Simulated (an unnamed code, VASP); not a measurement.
# Cross-check of BaS between VASP and the unnamed code

Wanted: the spread between two codes on one cell, functional and k mesh.

Program: the unnamed code. Level of theory: plane waves, with VASP 6.6.1 beside it; zone-centre phonons at LDA. Results are calculated unless marked as measured.

**1. Set-up**

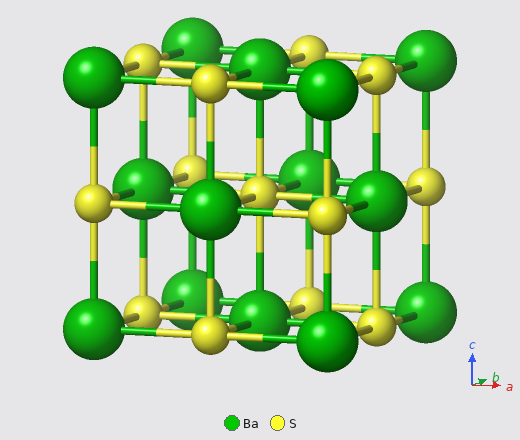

The starting structure, seen slightly off an axis (barium green, sulfur yellow). This picture shows the conventional cell, with its axes. Some periodic images of atoms are drawn too.

**2. VASP: zone-centre phonons, LDA**

Second derivatives magnify differences that forces hide, and they need a tight electronic threshold.

Lines of VASP's logs that name or quote its potential files are left out.

INCAR

```
SYSTEM = BaS
PREC = Accurate
ENCUT = 500
EDIFF = 1E-08
NELM = 100
ISMEAR = 0
SIGMA = 0.03
LREAL = .FALSE.
ALGO = Normal
GGA = CA
NBANDS = 14
LORBIT = 11
LWAVE = .FALSE.
LCHARG = .FALSE.
KPAR = 4
IBRION = 8
LEPSILON = .TRUE.
LPEAD = .TRUE.
ISIF = 2
```

POSCAR

```
BaS
1.0
    0.0000000000      3.1826157324      3.1826157324
    3.1826157324      0.0000000000      3.1826157324
    3.1826157324      3.1826157324      0.0000000000
Ba S
1 1
Direct
    0.0000000000      0.0000000000      0.0000000000
    0.5000000000      0.5000000000      0.5000000000
```

KPOINTS

```
Automatic mesh
0
Gamma
12 12 12
0 0 0
```

Potentials, in the order of the species: Ba_sv and S (LDA family, release 64).

Started as:

```console
mpirun -np 4 vasp_std
```

Numbers of over 12 decimals in the logs are rounded to 6 here.

The log of the run:

```text
[banner, memory and clock lines left out]
running    4 mpi-ranks, on    1 nodes
 distrk:  each k-point on    1 cores,    4 groups
 distr:  one band on    1 cores,    1 groups

 POSCAR found type information on POSCAR BaS
 POSCAR found :  2 types and       2 ions
 LDA part: xc-table for (Slater(with rela. corr.)+CA(PZ))
 , standard interpolation
 POSCAR, INCAR and KPOINTS ok, starting setup
 FFT: planning ... GRIDC
 FFT: planning ... GRID_SOFT
 FFT: planning ... GRID
 WAVECAR not read
 entering main loop
       N       E                     dE             d eps       ncg     rms          rms(c)
DAV:   1     0.813784711223E+02    0.81378E+02   -0.68081E+03  2016   0.969E+02
DAV:   2    -0.690892322748E+01   -0.88287E+02   -0.80683E+02  2724   0.174E+02
DAV:   3    -0.115876846754E+02   -0.46788E+01   -0.46474E+01  2794   0.424E+01
DAV:   4    -0.116899890880E+02   -0.10230E+00   -0.10228E+00  2718   0.632E+00
DAV:   5    -0.116912748790E+02   -0.12858E-02   -0.12857E-02  2884   0.605E-01    0.491E+00
DAV:   6    -0.111937564173E+02    0.49752E+00   -0.78958E-01  2364   0.520E+00    0.344E+00
DAV:   7    -0.111717919460E+02    0.21964E-01   -0.15687E-01  2650   0.216E+00    0.194E+00
DAV:   8    -0.111674839944E+02    0.43080E-02   -0.20593E-02  2262   0.855E-01    0.194E-01
DAV:   9    -0.111665116244E+02    0.97237E-03   -0.30062E-03  2514   0.332E-01    0.144E-01
DAV:  10    -0.111666810392E+02   -0.16941E-03   -0.24746E-04  2292   0.115E-01    0.286E-02
DAV:  11    -0.111666682952E+02    0.12744E-04   -0.55591E-05  2660   0.435E-02    0.159E-02
DAV:  12    -0.111666690331E+02   -0.73791E-06   -0.47737E-06  2264   0.130E-02    0.918E-03
DAV:  13    -0.111666690840E+02   -0.50969E-07   -0.43583E-07  2532   0.431E-03    0.771E-04
DAV:  14    -0.111666690675E+02    0.16569E-07   -0.57760E-08  2430   0.175E-03    0.603E-04
DAV:  15    -0.111666690678E+02   -0.36539E-09   -0.46364E-09  1416   0.463E-04
   1 F= -.11166669E+02 E0= -.11166669E+02  d E =-.418287E-26
 Linear response reoptimize wavefunctions to high precision
DAV:   1    -0.111666690679E+02   -0.74351E-10   -0.62227E-10  1720   0.156E-04
 Linear response to external field (no local field effect), progress :
  Direction:   1
       N       E                     dE             d eps       ncg     rms          rms(c)
RMM:   1    -0.105901429864E+01   -0.10590E+01   -0.47781E+00  2066   0.400E+00
RMM:   2    -0.109849158285E+01   -0.39477E-01   -0.11376E-01  2363   0.950E-01
RMM:   3    -0.110162346432E+01   -0.31319E-02   -0.68411E-03  2463   0.245E-01
RMM:   4    -0.110188845104E+01   -0.26499E-03   -0.50946E-04  2545   0.670E-02
RMM:   5    -0.110190808582E+01   -0.19635E-04   -0.47104E-05  2553   0.202E-02
RMM:   6    -0.110190991558E+01   -0.18298E-05   -0.61624E-05  2393   0.627E-03
RMM:   7    -0.110191009988E+01   -0.18430E-06   -0.18445E-04  2273   0.218E-03
RMM:   8    -0.110191012447E+01   -0.24593E-07    0.11168E-05  2363   0.744E-04
RMM:   9    -0.110191012655E+01   -0.20733E-08   -0.27766E-05  2114   0.238E-04
RMM:  10    -0.110191012498E+01    0.15652E-08    0.25061E-06  1239   0.932E-05
RMM:  11    -0.110191011749E+01    0.74877E-08   -0.35026E-06   382   0.580E-05
RMM:  12    -0.110191012310E+01   -0.56108E-08    0.18303E-08   122   0.520E-05
 change of polarisation eV/A/(eV/A) component  1 :     2.204     0.303     0.086
 dielectric tensor                  component  1 :     7.185     0.851     0.241
 Linear response to external field (no local field effect), progress :
  Direction:   2
       N       E                     dE             d eps       ncg     rms          rms(c)
RMM:   1    -0.719143745368E+00   -0.71914E+00   -0.31743E+00  2077   0.342E+00
RMM:   2    -0.746701078579E+00   -0.27557E-01   -0.65977E-02  2387   0.797E-01
RMM:   3    -0.748662740928E+00   -0.19617E-02   -0.45410E-03  2495   0.214E-01
RMM:   4    -0.748834615473E+00   -0.17187E-03   -0.31508E-04  2570   0.583E-02
RMM:   5    -0.748846886321E+00   -0.12271E-04   -0.28599E-05  2576   0.178E-02
RMM:   6    -0.748848035132E+00   -0.11488E-05   -0.35187E-05  2452   0.562E-03
RMM:   7    -0.748848164770E+00   -0.12964E-06   -0.69965E-05  2317   0.201E-03
RMM:   8    -0.748848177849E+00   -0.13080E-07   -0.94411E-06  2423   0.695E-04
RMM:   9    -0.748848180057E+00   -0.22071E-08   -0.10479E-05  2194   0.221E-04
RMM:  10    -0.748848175083E+00    0.49738E-08   -0.10318E-06  1239   0.885E-05
RMM:  11    -0.748848175316E+00   -0.23323E-09   -0.13281E-06   365   0.571E-05
RMM:  12    -0.748848177059E+00   -0.17428E-08   -0.21920E-07   104   0.529E-05
RMM:  13    -0.748848177054E+00    0.46599E-11   -0.23071E-07    71   0.527E-05
RMM:  14    -0.748848177050E+00    0.40782E-11   -0.22678E-07    67   0.526E-05
 change of polarisation eV/A/(eV/A) component  2 :     0.303     1.498    -0.085
 dielectric tensor                  component  2 :     0.851     5.203    -0.238
 Linear response to external field (no local field effect), progress :
  Direction:   3
       N       E                     dE             d eps       ncg     rms          rms(c)
RMM:   1    -0.646835069602E+00   -0.64684E+00   -0.22846E+00  2010   0.348E+00
RMM:   2    -0.657928027619E+00   -0.11093E-01   -0.77653E-02  2276   0.795E-01
RMM:   3    -0.659849197637E+00   -0.19212E-02   -0.41816E-03  2364   0.195E-01
RMM:   4    -0.660004354856E+00   -0.15516E-03   -0.31699E-04  2418   0.523E-02
[...]
RMM:  12    -0.793035437878E+00    0.20872E-06   -0.19831E-06  8087   0.105E-04    0.227E-05
RMM:  13    -0.793035415656E+00    0.22222E-07   -0.11958E-07  5629   0.596E-05    0.696E-06
 change of polarisation eV/A/(eV/A) component  1 :     1.469     0.165     0.067
 dielectric tensor                  component  1 :     5.123     0.464     0.187
 Linear response to external field, progress :
  Direction:   2
       N       E                     dE             d eps       ncg     rms          rms(c)
RMM:   1    -0.808328006661E+00   -0.80833E+00   -0.34126E+00  4610   0.363E+00
RMM:   2    -0.834226112907E+00   -0.25898E-01   -0.85401E-02  5225   0.848E-01    0.160E+00
RMM:   3    -0.762160849799E+00    0.72065E-01   -0.13039E-01  7780   0.139E+00    0.790E-01
RMM:   4    -0.773175861353E+00   -0.11015E-01   -0.54747E-02  8824   0.965E-01    0.249E-01
RMM:   5    -0.790571741454E+00   -0.17396E-01   -0.18524E-03  8074   0.250E-01    0.561E-02
RMM:   6    -0.792086320108E+00   -0.15146E-02   -0.21800E-04  9023   0.654E-02    0.142E-02
RMM:   7    -0.792673142249E+00   -0.58682E-03   -0.88095E-05 10198   0.186E-02    0.593E-03
RMM:   8    -0.792819347172E+00   -0.14620E-03   -0.10327E-04  9643   0.630E-03    0.203E-03
RMM:   9    -0.792814397039E+00    0.49501E-05    0.59650E-06 10412   0.202E-03    0.499E-04
RMM:  10    -0.792819925552E+00   -0.55285E-05   -0.17042E-05  9834   0.849E-04    0.548E-05
RMM:  11    -0.792820544825E+00   -0.61927E-06    0.42949E-07 10607   0.297E-04    0.501E-05
RMM:  12    -0.792820054246E+00    0.49058E-06   -0.24289E-06  8186   0.105E-04    0.240E-05
RMM:  13    -0.792820189499E+00   -0.13525E-06   -0.10989E-07  5640   0.590E-05    0.789E-06
 change of polarisation eV/A/(eV/A) component  2 :     0.140     1.468     0.025
 dielectric tensor                  component  2 :     0.394     5.121     0.071
 Linear response to external field, progress :
  Direction:   3
       N       E                     dE             d eps       ncg     rms          rms(c)
RMM:   1    -0.808327001064E+00   -0.80833E+00   -0.34126E+00  4610   0.363E+00
RMM:   2    -0.834232911415E+00   -0.25906E-01   -0.85475E-02  5226   0.848E-01    0.160E+00
RMM:   3    -0.762172842464E+00    0.72060E-01   -0.13053E-01  7788   0.139E+00    0.790E-01
RMM:   4    -0.773173803729E+00   -0.11001E-01   -0.54726E-02  8823   0.965E-01    0.249E-01
RMM:   5    -0.790573038481E+00   -0.17399E-01   -0.18498E-03  8070   0.250E-01    0.561E-02
RMM:   6    -0.792082458760E+00   -0.15094E-02   -0.22353E-04  9023   0.655E-02    0.143E-02
RMM:   7    -0.792673364823E+00   -0.59091E-03   -0.33814E-05 10212   0.185E-02    0.587E-03
RMM:   8    -0.792818035648E+00   -0.14467E-03   -0.95748E-05  9641   0.620E-03    0.201E-03
RMM:   9    -0.792813210175E+00    0.48255E-05    0.20671E-06 10435   0.198E-03    0.487E-04
RMM:  10    -0.792818995495E+00   -0.57853E-05   -0.14154E-05  9809   0.835E-04    0.582E-05
RMM:  11    -0.792819487122E+00   -0.49163E-06    0.55229E-08 10618   0.295E-04    0.536E-05
RMM:  12    -0.792819228796E+00    0.25833E-06   -0.20832E-06  8200   0.104E-04    0.231E-05
RMM:  13    -0.792819307681E+00   -0.78885E-07   -0.71307E-08  5649   0.583E-05    0.821E-06
 change of polarisation eV/A/(eV/A) component  3 :     0.037     0.123     1.468
 dielectric tensor                  component  3 :     0.103     0.346     5.121
 Linear response DOF=           2
 Linear response progress:
  Degree of freedom:   1/  2
       N       E                     dE             d eps       ncg     rms          rms(c)
RMM:   1    -0.190313506108E+00   -0.19031E+00    0.19884E-01  8137   0.267E+00
RMM:   2    -0.197106070510E+00   -0.67926E-02   -0.23929E-02  8359   0.638E-01    0.862E-02
RMM:   3    -0.198002120048E+00   -0.89605E-03   -0.18124E-03  9810   0.185E-01    0.618E-02
RMM:   4    -0.198306155250E+00   -0.30404E-03   -0.16071E-04  8815   0.743E-02    0.148E-02
RMM:   5    -0.198418471534E+00   -0.11232E-03   -0.12644E-05  9746   0.192E-02    0.696E-03
RMM:   6    -0.198505337375E+00   -0.86866E-04   -0.17895E-06  9139   0.824E-03    0.111E-03
RMM:   7    -0.198500188239E+00    0.51491E-05   -0.22871E-07 10109   0.205E-03    0.537E-04
RMM:   8    -0.198505794497E+00   -0.56063E-05   -0.40300E-08 10090   0.703E-04    0.112E-04
RMM:   9    -0.198505566723E+00    0.22777E-06    0.35038E-08 10254   0.260E-04    0.685E-05
RMM:  10    -0.198505805558E+00   -0.23884E-06    0.53576E-08 10126   0.101E-04    0.203E-05
RMM:  11    -0.198505832155E+00   -0.26597E-07    0.13949E-08 10584   0.399E-05    0.679E-06
RMM:  12    -0.198505839956E+00   -0.78011E-08    0.17361E-08 10731   0.181E-05    0.155E-06
 first order change of Fermi-energy  -0.39003E-04
 force on displaced ion       1 direction 1 :  -1.972   0.000   0.000
 Born effective charge ion    1 direction 1 :   2.623   0.000   0.000
 Linear response progress:
  Degree of freedom:   2/  2
       N       E                     dE             d eps       ncg     rms          rms(c)
RMM:   1    -0.111558759108E+00   -0.11156E+00   -0.10648E-03 10318   0.168E+00
RMM:   2    -0.109578295688E+00    0.19805E-02   -0.30966E-03  7619   0.283E-01    0.833E-02
RMM:   3    -0.110063966855E+00   -0.48567E-03   -0.38599E-04  7514   0.802E-02    0.384E-02
RMM:   4    -0.110576884197E+00   -0.51292E-03   -0.19153E-04  7771   0.509E-02    0.161E-02
RMM:   5    -0.110571841063E+00    0.50431E-05   -0.21009E-05  8676   0.199E-02    0.768E-03
RMM:   6    -0.110576223646E+00   -0.43826E-05   -0.18332E-06  9784   0.432E-03    0.611E-03
RMM:   7    -0.110585925889E+00   -0.97022E-05    0.88762E-06  9039   0.236E-03    0.298E-03
RMM:   8    -0.110586702449E+00   -0.77656E-06    0.16712E-05  9596   0.822E-04    0.125E-03
RMM:   9    -0.110588069113E+00   -0.13667E-05    0.47775E-06  9687   0.286E-04    0.484E-04
RMM:  10    -0.110588199025E+00   -0.12991E-06    0.51940E-06 10228   0.116E-04    0.255E-04
RMM:  11    -0.110588206410E+00   -0.73855E-08    0.10188E-06 10340   0.442E-05    0.911E-05
RMM:  12    -0.110588282548E+00   -0.76138E-07    0.44802E-07  9921   0.226E-05    0.300E-05
RMM:  13    -0.110588299828E+00   -0.17281E-07    0.24258E-07 10183   0.110E-05    0.937E-06
RMM:  14    -0.110588294146E+00    0.56824E-08    0.53588E-08  8551   0.716E-06    0.156E-06
 first order change of Fermi-energy   0.58867E-04
 force on displaced ion       2 direction 1 :  -1.966   0.000   0.000
 Born effective charge ion    2 direction 1 :  -2.623   0.000   0.000
 Born effective charges drift removed
 Linear response finished
```

OUTCAR, selected parts (step 2):

```text
ion  position               nearest neighbor table
   1  0.000  0.000  0.000-   2 3.18   2 3.18   2 3.18   2 3.18   2 3.18   2 3.18
   2  0.500  0.500  0.500-   1 3.18   1 3.18   1 3.18   1 3.18   1 3.18   1 3.18

  LATTYP: Found a face centered cubic cell.
 ALAT       =     6.3652314648

 Subroutine GETGRP returns: Found 48 space group operations
 (whereof 48 operations were pure point group operations)

The static configuration has the point symmetry O_h .

 Found     72 irreducible k-points:

   k-points           NKPTS =     72   k-points in BZ     NKDIM =     72   number of bands    NBANDS=     14

   dimension x,y,z NGX =    36 NGY =   36 NGZ =   36
   dimension x,y,z NGXF=    72 NGYF=   72 NGZF=   72

   ENCUT  =  500.0 eV  36.75 Ry    6.06 a.u.   8.21  8.21  8.21*2*pi/ulx,y,z

   NELECT =      16.0000    total number of electrons

 k-points in reciprocal lattice and weights: Automatic mesh
   0.00000000  0.00000000  0.00000000       0.001
   0.08333333  0.00000000  0.00000000       0.005
   0.16666667  0.00000000  0.00000000       0.005
   0.25000000  0.00000000  0.00000000       0.005
   0.33333333  0.00000000  0.00000000       0.005
   0.41666667  0.00000000  0.00000000       0.005
   0.50000000  0.00000000  0.00000000       0.002
   0.08333333  0.08333333  0.00000000       0.003
   0.16666667  0.08333333  0.00000000       0.014
[...]
-0.33333333  0.50000000  0.16666667       0.007
  -0.25000000  0.50000000  0.25000000       0.003

 average (electrostatic) potential at core
       1 -35.9867       2 -88.3233

  Total       -0.5611132     -0.5611132     -0.5611132      0.0000000     -0.0000000      0.0000000
  in kB      -13.9437131    -13.9437131    -13.9437131      0.0000000     -0.0000000      0.0000000
  external PRESSURE =     -13.9437131 kB  Pullay stress =       0.0000000 kB

  energy-cutoff  :      500.00
  volume of cell :       64.47
      direct lattice vectors                 reciprocal lattice vectors
     0.000000000  3.182615732  3.182615732    -0.157103478  0.157103478  0.157103478
     3.182615732  0.000000000  3.182615732     0.157103478 -0.157103478  0.157103478
     3.182615732  3.182615732  0.000000000     0.157103478  0.157103478 -0.157103478

 POSITION                                       TOTAL-FORCE (eV/Angst)
 -----------------------------------------------------------------------------------
      0.00000      0.00000      0.00000        -0.000000     -0.000000      0.000000
      3.18262      3.18262      3.18262         0.000000      0.000000     -0.000000
 -----------------------------------------------------------------------------------
    total drift:                                0.000000      0.000000      0.000000

 MACROSCOPIC STATIC DIELECTRIC TENSOR (including local field effects in DFT)
 ------------------------------------------------------
           5.121829     0.000000     0.000000
           0.000000     5.121829     0.000000
          -0.000000    -0.000000     5.121829
 ------------------------------------------------------

 PIEZOELECTRIC TENSOR (including local field effects)  for field in x, y, z        (C/m^2)
          XX          YY          ZZ          XY          YZ          ZX
  --------------------------------------------------------------------------------
  x     0.00000     0.00000     0.00000     0.00000     0.00000     0.00000
  y     0.00000     0.00000     0.00000     0.00000     0.00000     0.00000
  z     0.00000     0.00000     0.00000     0.00000     0.00000     0.00000

 BORN EFFECTIVE CHARGES (including local field effects) (in |e|, cummulative output)
 ---------------------------------------------------------------------------------
 ion    1
    1     2.62299     0.00000     0.00000
    2     0.00000     2.62299     0.00000
    3     0.00000     0.00000     2.62299
 ion    2
    1    -2.62299     0.00000     0.00000
    2     0.00000    -2.62299     0.00000
    3     0.00000     0.00000    -2.62299

 Eigenvectors and eigenvalues of the dynamical matrix
 ----------------------------------------------------

   1 f  =    4.300946 THz    27.023642 2PiTHz  143.464122 cm-1    17.787276 meV
             X         Y         Z           dx          dy          dz
      0.000000  0.000000  0.000000     0.000000    0.435614    0.000000
      3.182616  3.182616  3.182616     0.000000   -0.900134    0.000000

   2 f  =    4.300946 THz    27.023642 2PiTHz  143.464122 cm-1    17.787276 meV
             X         Y         Z           dx          dy          dz
      0.000000  0.000000  0.000000    -0.435614    0.000000    0.000000
      3.182616  3.182616  3.182616     0.900134    0.000000    0.000000

   3 f  =    4.300946 THz    27.023642 2PiTHz  143.464122 cm-1    17.787276 meV
             X         Y         Z           dx          dy          dz
      0.000000  0.000000  0.000000     0.000000    0.000000   -0.435614
      3.182616  3.182616  3.182616     0.000000    0.000000    0.900134

   4 f/i=    0.002523 THz     0.015850 2PiTHz    0.084143 cm-1     0.010432 meV
             X         Y         Z           dx          dy          dz
      0.000000  0.000000  0.000000     0.000000   -0.900134    0.000000
      3.182616  3.182616  3.182616     0.000000   -0.435614    0.000000

   5 f/i=    0.002523 THz     0.015850 2PiTHz    0.084143 cm-1     0.010432 meV
             X         Y         Z           dx          dy          dz
      0.000000  0.000000  0.000000     0.900134    0.000000    0.000000
      3.182616  3.182616  3.182616     0.435614    0.000000    0.000000

   6 f/i=    0.002523 THz     0.015850 2PiTHz    0.084143 cm-1     0.010432 meV
             X         Y         Z           dx          dy          dz
      0.000000  0.000000  0.000000     0.000000    0.000000    0.900134
      3.182616  3.182616  3.182616     0.000000    0.000000    0.435614

 MACROSCOPIC STATIC DIELECTRIC TENSOR IONIC CONTRIBUTION
 ------------------------------------------------------
           9.804842    -0.000000     0.000000
          -0.000000     9.804842    -0.000000
           0.000000    -0.000000     9.804842
 ------------------------------------------------------

 ELASTIC MODULI CONTR FROM IONIC RELAXATION (kBar)
 Direction    XX          YY          ZZ          XY          YZ          ZX
 --------------------------------------------------------------------------------
 XX           0.0000      0.0000      0.0000      0.0000      0.0000      0.0000
 YY           0.0000      0.0000      0.0000      0.0000      0.0000      0.0000
 ZZ           0.0000      0.0000      0.0000      0.0000      0.0000      0.0000
 XY           0.0000      0.0000      0.0000      0.0000      0.0000      0.0000
 YZ           0.0000      0.0000      0.0000      0.0000      0.0000      0.0000
 ZX           0.0000      0.0000      0.0000      0.0000      0.0000      0.0000
 --------------------------------------------------------------------------------

 PIEZOELECTRIC TENSOR IONIC CONTR  for field in x, y, z        (C/m^2)
          XX          YY          ZZ          XY          YZ          ZX
  --------------------------------------------------------------------------------
  x     0.00000     0.00000     0.00000     0.00000     0.00000     0.00000
  y     0.00000     0.00000     0.00000     0.00000     0.00000     0.00000
  z     0.00000     0.00000     0.00000     0.00000     0.00000     0.00000
```

(Continued in part 2 of 2.)

[Lines on the potential files, build, host, timing and source positions are cut from VASP's logs without a mark.]

[Logs are printed without paths, hosts, clocks, repeated set-up lines and the standing remarks that a program may print on its own settings, such as how far it seeks lower states.]

[Hosts, paths, dates, database ids (printed as entryN), source tags and the programs' standing remarks are cut or masked in the printed files.]
